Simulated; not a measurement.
## Si₂H₃ClO: single-point calculation

- system: Si₂H₃ClO
- method: RKS r2SCAN-D4/def2-TZVPP

The geometry comes from this level: PBE0-D4/def2-TZVP.

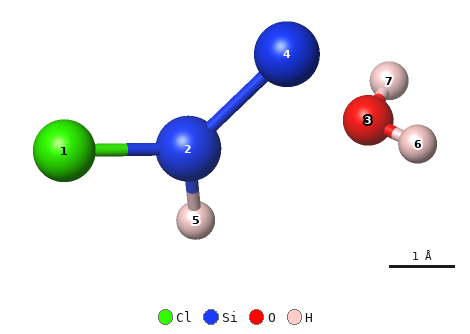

**Figure 1.** The structure as given in the input (ball-and-stick view, seen at a tilt; atoms are numbered from 1 in the order of the input).

## Input file
```yaml
crystal:
  periodic: [false, false, false]
  atoms:
    - {symbol: Cl, position_ang: [-1.360561, -3.061212, -0.958879]}
    - {symbol: Si, position_ang: [-0.370680, -1.323071, -0.453076]}
    - {symbol: O, position_ang: [0.562198, 1.306883, 0.381081]}
    - {symbol: Si, position_ang: [-1.393226, 0.479946, 0.278266]}
    - {symbol: H, position_ang: [1.085075, -1.547921, -0.675114]}
    - {symbol: H, position_ang: [0.766519, 1.560788, 1.287645]}
    - {symbol: H, position_ang: [0.617802, 2.098104, -0.165718]}
basis:
  gaussian: {orbitals: def2-TZVPP}
hamiltonian: {xc: r2scan, dispersion: d4}
```

Hardware: 2 threads of Arm Neoverse V2, 23 GiB of memory available, shared host.

Launched with:
```bash
dft run in.yaml --threads 2 --pin off --events-out ev --progress --plain --max-ram 4352MiB
```

## The program's output
```
Functional definition: r2SCAN
  name "r2SCAN"
  cite "Furness, Kaplan, Ning, Perdew & Sun, J. Phys. Chem. Lett. 11, 8208 (2020) doi:10.1021/acs.jpclett.0c02405"
  cite "Furness, Kaplan, Ning, Perdew & Sun, J. Phys. Chem. Lett. 11, 9248 (2020) doi:10.1021/acs.jpclett.0c03077"
  parent r2scan
  parameter k0 = 0.174
  parameter k1 = 0.065
  parameter a1 = 4.9479
  exchange = r2scan_x(k0 = k0, k1 = k1, a1 = a1)
  correlation = r2scan_c
1198 factors; their error is unknown
mean field evaluation 1: about -30366.8879 eV, gradient 5.1e1 eV
mean field evaluation 2: about -30355.2422 eV, gradient 9.1e1 eV
mean field evaluation 4: about -30371.0245 eV, gradient 8.2e0 eV
mean field evaluation 8: about -30371.3301 eV, gradient 2.6e-1 eV
mean field evaluation 16: about -30371.2870 eV, gradient 2.2e-4 eV
mean field -30371.28701675 eV, -1116.1242114677 hartree, gradient 1.3e-5 eV, S^2 0.000000; 0 other end points of the search recorded, 0 dependent functions left out
reference -30371.28702749 eV, -1116.1242118625 hartree; 28, 28 occupied and 171, 171 virtual orbitals, 1198 factors
Total energy: -30371.33103000 eV, -1116.1258289250 hartree
```

## Key numbers

```csv
quantity,value
outcome,converged
total energy,−30371.3310 eV
mean-field energy,−30371.2870 eV
dispersion energy,−0.0440 eV
SCF solution under orbital rotations,stable
wall time,6 s (CPU time 11 s)
peak memory,0.25 GiB
```
